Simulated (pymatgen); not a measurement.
# Powder pattern of CaPd₃O₄

CaPd₃O₄ is cubic, space group Pm3̄n (No. 223). This is a computed pattern, not a measured one: kinematic neutron intensities for neutrons of 1.909 Å from 10° to 80°, with B factors of 0.3 to 0.8 Å², nuclear scattering alone. Lines under 0.5 % of the strongest are left out.

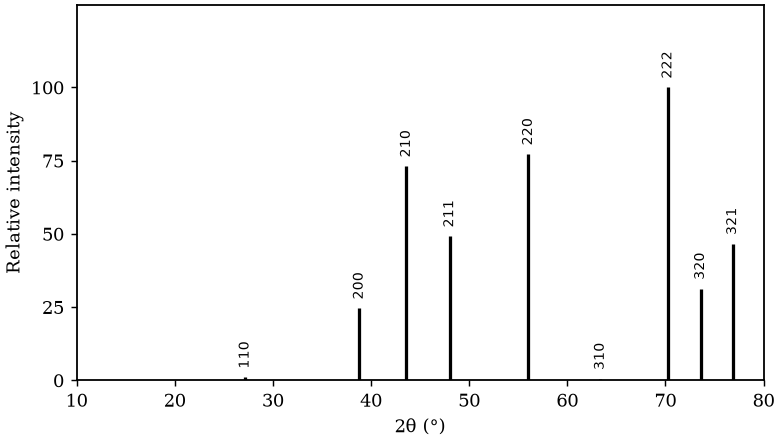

## Read from the plot

1. The line at 56.04° is (220). How long is the edge of the cubic cell?
2. What d belongs to the highest line, at 2θ = 70.25°?
3. How many lines reach a fifth of the strongest?
4. Where would the line at 56.04° stand with neutrons of 1.54 Å?

## Answers

1. a = d√8 = 2.032 × 2.828 = 5.75 Å.
2. d = λ / (2 sin θ) = 1.9090 / (2 × sin 35.125°) = 1.659 Å; the planes are (222).
3. Seven: at 38.8°, 43.6°, 48.0°, 56.0°, 70.2°, 73.6° and 76.8°.
4. The spacing stays at 2.032 Å, so sin θ = 1.54 / (2 × 2.032) = 0.3789 and 2θ = 44.5°.

Run time: 2.8 s on 1 thread of Arm Neoverse N1, shared host (pymatgen, neutron powder pattern, CaPd3O4).
